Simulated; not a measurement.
# KPF₆: filled and empty states in two spectra

KPF₆ (space group R3̄m, No. 166); a = 5.147 Å and c = 14.010 Å. An r²SCAN calculation by the program (a plane-wave cutoff of 500 eV and 6 × 6 × 6 k-points); the density of states was taken on 10 × 10 × 10 k-points. Each shell's density of states is weighted with its atomic cross section and broadened (Gaussian of 0.1 eV, Lorentzian of 0.05 eV growing by 0.08 eV per eV of depth). The inverse spectrum is the broadened density of empty states without matrix elements.

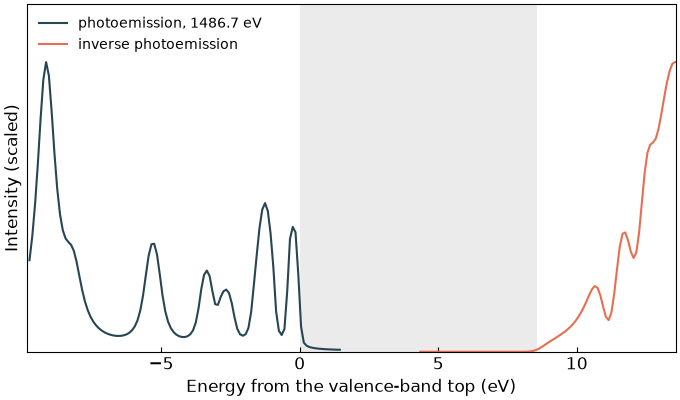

The levels leave a gap of 8.6 eV (shaded). Read at a tenth of each curve's maximum in the plot, the two spectra stand 9.9 eV apart: the inverse spectrum sets in 1.3 eV above the lowest empty state, since few states lie there. By the density of states the highest filled states are F 2p alone; the lowest empty ones are a mix of K 4s (47 %), P 3s (22 %) and F 2s (14 %). Weighted with their cross sections, the filled states in the plot are a mix of K 3p (46 %), F 2p (40 %) and F 2s (11 %).

r²SCAN as a rule gives too small a gap. The run says nothing on whether this crystal structure is the stable one.

The run (SCF, bands and DOS, r2SCAN, KPF6, 8 atoms, k-mesh 6×6×6, cutoff 500 eV, dense mesh 10×10×10) took 50 s on 2 threads of Arm Neoverse V1, shared host.
